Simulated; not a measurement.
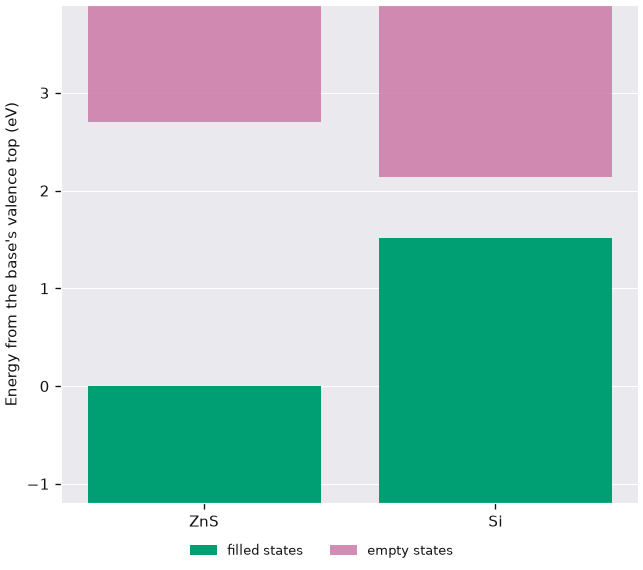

Band line-up at the interface of ZnS(110) with a film of Si(110) strained to its plane (in-plane strains −1.0 and −1.0 %); bulk band edges are aligned through the mean electrostatic potential of the relaxed stack. DFT r2SCAN, scalar-relativistic, plane waves, PAW.

Q: What are the offsets and the type of line-up?

A: Going from ZnS to Si, the valence top moves by 1.52 eV and the conduction bottom by −0.57 eV. The line-up is type I (straddling): both edges of Si lie inside the gap of ZnS, so electrons and holes both collect in Si.

Q: What are the two gaps?

A: The gap of ZnS is 2.70 eV and that of the strained Si 0.62 eV.

Semilocal gaps are too small, which bears most on the conduction side.
